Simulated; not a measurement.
**Cu₂O: single-point calculation**

- system: Cu₂O, multiplicity 3
- method: UKS r2SCAN-D4/def2-TZVP

The geometry comes from this level: r2SCAN-D4/def2-TZVP.

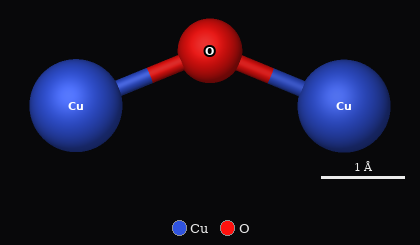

Figure 1. The structure (ball-and-stick view, seen at a tilt). Sticks mark near contacts. Bond lengths as drawn: Cu–O 1.76 Å.

### Results in brief

```tsv
quantity	value
outcome	converged
total energy	−91326.1523 eV
mean-field energy	−91326.1397 eV
dispersion energy	−0.0126 eV
⟨S²⟩	2.018
SCF solution under orbital rotations	stable
HOMO (either spin)	−4.32 eV
LUMO (either spin)	−4.71 eV
hardware	4 threads of Arm Neoverse V1, 23 GiB of memory available, shared host
wall time	7 s (CPU time 26 s)
peak memory	0.29 GiB
```

### Input file
```yaml
crystal:
  periodic: [false, false, false]
  atoms:
    - {symbol: Cu, position_ang: [-1.129238, -0.987347, 0.671141]}
    - {symbol: Cu, position_ang: [1.396760, 0.774593, -0.386675]}
    - {symbol: O, position_ang: [-0.267522, 0.212744, -0.284466]}
basis:
  gaussian: {orbitals: def2-TZVP, initial_orbitals: start.molden}
magnetization: {spin_polarized: true, initial_magnetization: 2}
hamiltonian: {xc: r2scan, dispersion: d4}
scf: {omitted_lower_state_checks: [starts]}
output: {orbitals: {seedname: orbitals}}
```

Command:
```bash
dft run in.yaml --threads 4 --pin off --events-out ev --progress --plain --max-ram 3916MiB
```

### Log
```
Functional definition: r2SCAN
  name "r2SCAN"
  cite "Furness, Kaplan, Ning, Perdew & Sun, J. Phys. Chem. Lett. 11, 8208 (2020) doi:10.1021/acs.jpclett.0c02405"
  cite "Furness, Kaplan, Ning, Perdew & Sun, J. Phys. Chem. Lett. 11, 9248 (2020) doi:10.1021/acs.jpclett.0c03077"
  parent r2scan
  parameter k0 = 0.174
  parameter k1 = 0.065
  parameter a1 = 4.9479
  exchange = r2scan_x(k0 = k0, k1 = k1, a1 = a1)
  correlation = r2scan_c
these checks for a lower state are left out or cut short: starts
1057 factors; their error is unknown
mean field evaluation 1: about -91326.0107 eV, gradient 5.1e0 eV
mean field evaluation 2: about -91326.1880 eV, gradient 6.0e-1 eV
mean field evaluation 4: about -91326.1397 eV, gradient 6.7e-2 eV
mean field evaluation 8: about -91326.1397 eV, gradient 1.8e-5 eV
mean field evaluation 16: about -91326.1397 eV, gradient 1.7e-6 eV
mean field -91326.13970689 eV, -3356.1737311473 hartree, gradient 1.7e-6 eV, S^2 2.017912; 0 other end points of the search recorded, 0 dependent functions left out
reference -91326.13973155 eV, -3356.1737320535 hartree; 34, 32 occupied and 87, 89 virtual orbitals, 1057 factors
Total energy: -91326.15228686 eV, -3356.1741934526 hartree
Checks for a lower state left out: starts
```

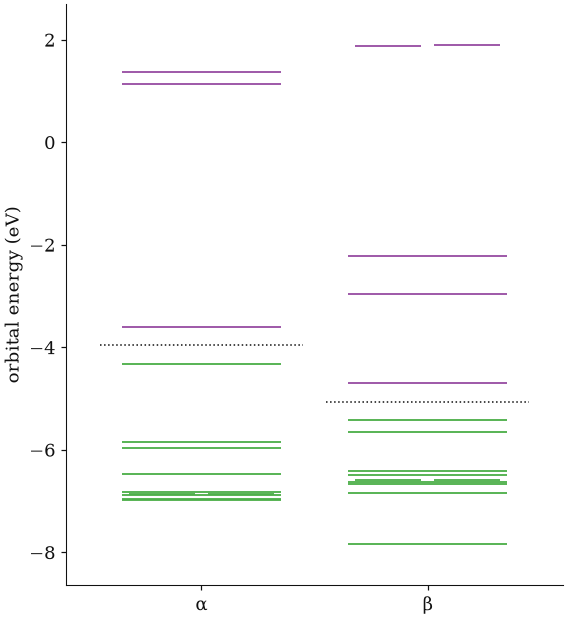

Figure 2. Orbital energies near the frontier for α and β spins; the dotted line parts filled from empty levels, and levels within 0.02 eV of each other stand side by side. α: highest filled −4.32 eV, lowest empty −3.60 eV, 0.72 eV apart; β: highest filled −5.42 eV, lowest empty −4.71 eV, 0.71 eV apart.
